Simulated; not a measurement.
# Pt: single-point calculation

- system: Pt (R-3m, 1 atom in the cell)
- method: DFT LDA, scalar-relativistic, plane waves, PAW, PAW set soft_1, no spin polarisation

The structure derives from a Materials Project entry. Figures and captions count atoms from 1; the log counts them from 0 in places.

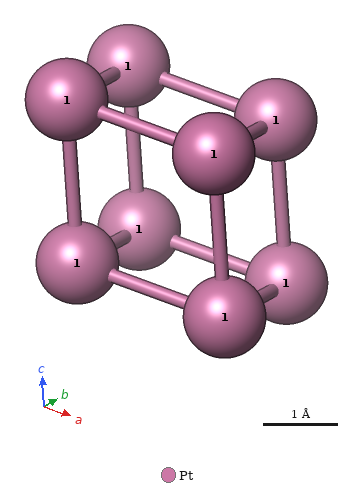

The structure as given in the input (ball-and-stick view of the cell of the calculation, seen slightly off an axis; atoms are numbered from 1 in the order of the input). Near neighbours in the crystal (not all of them lie inside the picture): Pt has 6 Pt at 2.40 Å.

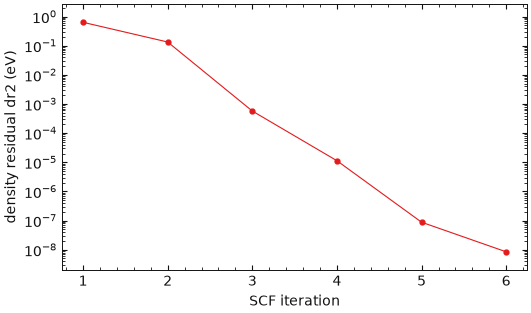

Convergence of the self-consistent field: density residual dr2 against the SCF iteration. The residual falls at every step.

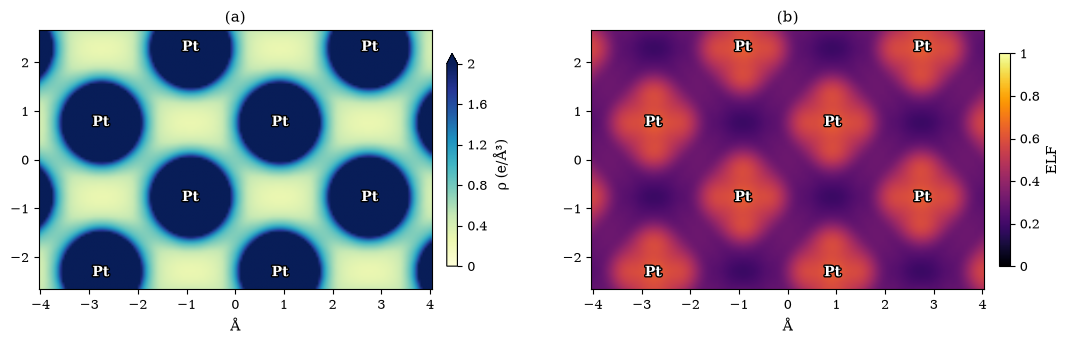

(a) valence pseudo-density; (b) ELF on the (011̄) plane of the conventional cell. Pt–Pt (2.40 Å): ρ at the midpoint is about 0.75 e/Å³; the ELF is about 0.30 at the midpoint; no localised pair between them. Away from the nuclei the density in this plane falls to 0.27 e/Å³ at its lowest. The strong features right at Pt lie inside the PAW spheres (semicore, d or f shells) and say nothing about bonding. The fields are those of the smooth PAW valence density.

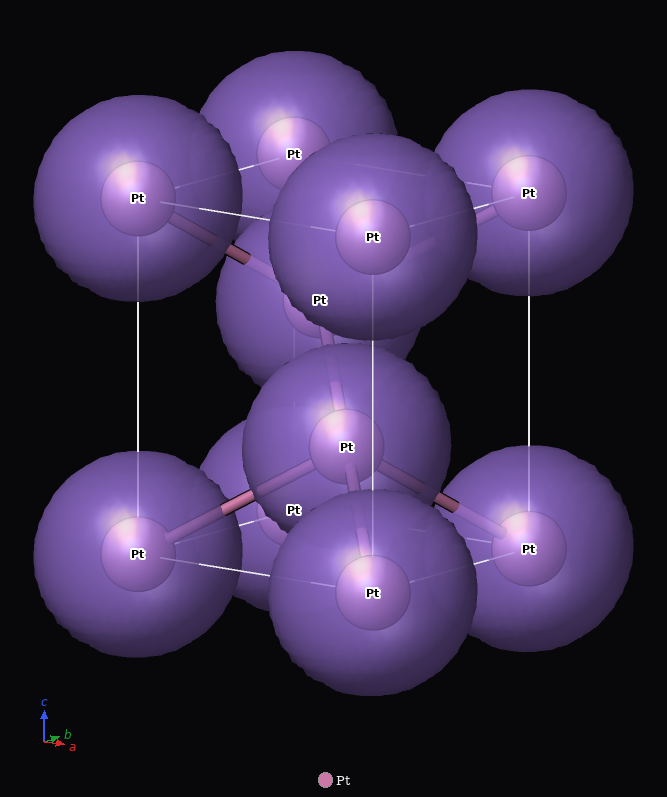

Isosurface of the valence electron density at 1 e/Å³ (purple), seen slightly off an axis. Sticks mark near contacts. The outline is the cell set on symmetry axes. At this value the density breaks into separate islands; it holds about 75 % of the electrons treated as valence (semicore included). It is pinched off along the Pt–Pt (2.40 Å) contacts. On the grid the lowest density along these lines, outside the cores, is 0.75 e/Å³ (Pt–Pt, 2.40 Å).

The input that produced these results follows, with the program's output.

**Input**
```yaml
crystal:
  lattice:
    - [-1.0904990465, 1.51315964, 1.51315964]
    - [1.51315964, -1.0904990465, 1.51315964]
    - [1.51315964, 1.51315964, -1.0904990465]
  atoms:
    - { symbol: Pt, position: [0.0, 0.0, 0.0] }
basis:
  ecutwfc: 420
kpoints:
  mp_grid: { grid: [22, 22, 22] }
hamiltonian:
  xc: lda
  pseudopotentials: { kind: paw, paw: { folder: soft_1 } }
scf:
  occupations: { method: gaussian, width: 0.15 }
output:
  forces: true
  stress: true
  eigenvalues: true
  write_density: true
  write_potential: true
  elf: true
  volumetric_format: npy
```

Command:
```bash
dft run input.yaml --threads 1 --pin off --max-ram 2048MiB --backend cpu --events-out ev --progress --plain --runs-dir out
```

**What the program printed**
```
Warning: [file] the record states the generating functional pbe (its physics header spells it `PBE`), which answers neither for hamiltonian.xc's functional nor for the lda family's — results may be inconsistent (PPs are generated against a specific XC)
Engine: dft, aarch64-unknown-linux-gnu
Pseudopotentials: kind: paw
Pseudopotential: Pt, paw, valence charge 18, recommended cutoff 420 eV (normal), [file]
Functional definition: SPW92
  exchange = slater_x
  correlation = pw_c
Crystal: 1 atoms, lattice volume = 13.123 Å³
Basis set: ecut = 420 eV, 237 PW (Γ)
Bands: 13, of which v1, the nominal top of the filled ones, is band 9 counted from 1 (8 counted from 0)
Symmetry: 12 space group operations
Space group: R-3m (ITA 166), of the structure as read, at distance tolerance 2.4e-5 Å
k-points: 1024 of 10648
Non-local potential: Pt, projectors of the file, l = 0: 3, l = 1: 2, l = 2: 2, l = 3: 1
PAW form: soft (Blöchl's): semilocal exchange-correlation on the pseudo side does not see the compensation charge
PAW frozen core: Pt, regenerated for the run's functional, and the local potential with it (the file was generated under x = pbe(κ = 0.804, μ = 0.2195149727645171), c = pbe(β = 0.06672455060314922))
PAW one-centre angular grid: Pt, 590 points (default); XC on 64 Gauss nodes
Initial density: superposition of atomic densities (chi_scale 0.1, normalization cell)
Initial wavefunctions: pseudopotential atomic-orbital guess
Functional: x = slater, c = lda
SCF iter   1: F=—  HF=-12245.149270 eV  |F-HF|=—  |Δ(HF+E_count)|=         —  Δρ=8.35e-2  dr2=6.36e-1  ethr=3.10e-3  ⟨swp⟩=5.0  Hψ=70130  notcnv=0
preconditioner: auto → none  [metal: Δε(μ)=0.001 eV  Ē_g=15.989 eV  σ=0.150 eV  W_gap=0.00  n_scr=6 (ndim 8)  ℏωp=32.4 eV  f_vac=0.000  D(μ)=1.17/eV (n_scr^D=12)  sad-step TF]
SCF iter   2: F=—  HF=-12244.962353 eV  |F-HF|=—  |Δ(HF+E_count)|=   1.87e-1  Δρ=4.07e-2  dr2=1.34e-1  ethr=3.10e-3  ⟨swp⟩=2.0  Hψ=25263  notcnv=0  defer=141
SCF iter   3: F=—  HF=-12244.920055 eV  |F-HF|=—  |Δ(HF+E_count)|=   4.23e-2  Δρ=3.33e-3  dr2=5.73e-4  ethr=7.46e-4  ⟨swp⟩=2.0  Hψ=21658  notcnv=0  defer=141
SCF iter   4: F=—  HF=-12244.920509 eV  |F-HF|=—  |Δ(HF+E_count)|=   4.55e-4  Δρ=3.36e-4  dr2=1.13e-5  ethr=3.18e-6  ⟨swp⟩=2.6  Hψ=23546  notcnv=0  defer=140
SCF iter   5: F=—  HF=-12244.920512 eV  |F-HF|=—  |Δ(HF+E_count)|=   2.66e-6  Δρ=3.82e-5  dr2=8.77e-8  ethr=5.56e-10  ⟨swp⟩=7.6  Hψ=97259  notcnv=0
SCF iter   6: F=-12244.920512 eV  HF=-12244.920512 eV  |F-HF|=6.94e-9  |Δ(HF+E_count)|=   6.73e-9  Δρ=1.08e-5  dr2=8.45e-9  ethr=4.87e-10  ⟨swp⟩=5.2  Hψ=74261  notcnv=0
SCF 1 converged in 6 iterations: F = -12244.920512 eV  dr2 = 8.45e-9
  greatest PAW one-centre occupation: 1.000 electrons in one spin orbital (limit 2), on the Pt atom at site 0 (counted from 0), in its partial waves of l = 0
SCF converged after 6 iterations
Free energy (F): -12244.920512 eV
Harris-Foulkes:  -12244.920512 eV  (|F-HF|=6.94e-9)
Internal energy: -12244.906900 eV  (E = F + TS)
E sigma→0 (E₀):  -12244.913706 eV
Entropy (-TS):   -0.013612 eV (-13.612 meV/atom)
Fermi energy:    27.378711 eV
--- Per-component energies (eV) ---
  E_band       = -66.886406
  E_kinetic    = 609.419470
  E_local      = -1316.002007  (includes V_loc(G=0)·N_el)
  E_nonlocal   = 213.828792
  E_hartree    = 515.016513
  E_xc         = -234.860194
  E_vxc        = -276.087543  (∫ρ·V_xc dr)
  E_paw        = -9209.478579  (= ΣΔE_a)
  E_vpaw       = -328.081582  (= ΣTr[D̂ρ^β])
  E_aug_tail   = 0.001092  (compensation charges beyond the density's cutoff)
  E_ewald      = -2823.295895
  E_core_change = 0.463908  (= ΣΔE_core)
  E_smearing   = -0.013612  (= −TS)
  E_closure    = 0.000000  (closes the sum)
  Σ components = -12244.920512   (vs F -12244.920512, Δ=0.00e0)
--- Forces (eV/Å), atoms counted from 1 ---
  atom   1  Pt     0.00000000     0.00000000     0.00000000
  max |Σ_I F_I| component: 5.26e-31 eV/Å
--- Stress (GPa, compression-positive) ---
       98.318382     -11.939024     -11.939024
      -11.939024      98.318382     -11.939024
      -11.939024     -11.939024      98.318382
  P = ⅓ Tr σ = 98.3184 GPa (983.184 kbar)
--- Band table (eV; the first three rows and the last of 1024) ---
  k-point 0: bands = ["-71.6152", "-25.2559", "-25.1740", "-25.1740", "15.8325", "19.6957", "19.6957", "26.8004", "27.6429", "27.6429", "43.0112", "43.0112", "49.3782"]
  k-point 1: bands = ["-71.6135", "-25.2630", "-25.1902", "-25.1726", "15.9169", "19.7044", "19.7637", "26.7656", "27.5838", "27.6162", "43.0387", "43.1159", "48.8910"]
  k-point 2: bands = ["-71.6085", "-25.3078", "-25.2130", "-25.1685", "16.1600", "19.7289", "19.9693", "26.6523", "27.4184", "27.5626", "42.9678", "43.4129", "48.0453"]
  k-point 1023: bands = ["-71.3752", "-26.2376", "-26.2376", "-25.7197", "19.1791", "19.1791", "22.7335", "30.4578", "30.4578", "35.4448", "37.5055", "37.5055", "46.8878"]
```

**Summary**

| quantity | value |
| --- | --- |
| outcome | converged |
| space group (tolerance 0.01 Å) | R-3m (166) |
| electrons treated | 18 |
| free energy | −12244.9205 eV |
| Fermi energy | 27.379 eV |
| gap on the k-point mesh | none (metallic) |
| pressure | 98.32 GPa |
| largest force (length of the vector) | under 0.001 eV/Å |
| hardware | 1 thread of Arm Neoverse N1, 98 GiB of memory available, shared host |
| wall time | 25 s |
| peak memory | 0.41 GiB |

**Notes**

The program warns: the PAW datasets were made with another functional. Spin–orbit coupling is left out, which matters for Pt. The cell is under a pressure of 98 GPa at this level, so it is not at its equilibrium volume.
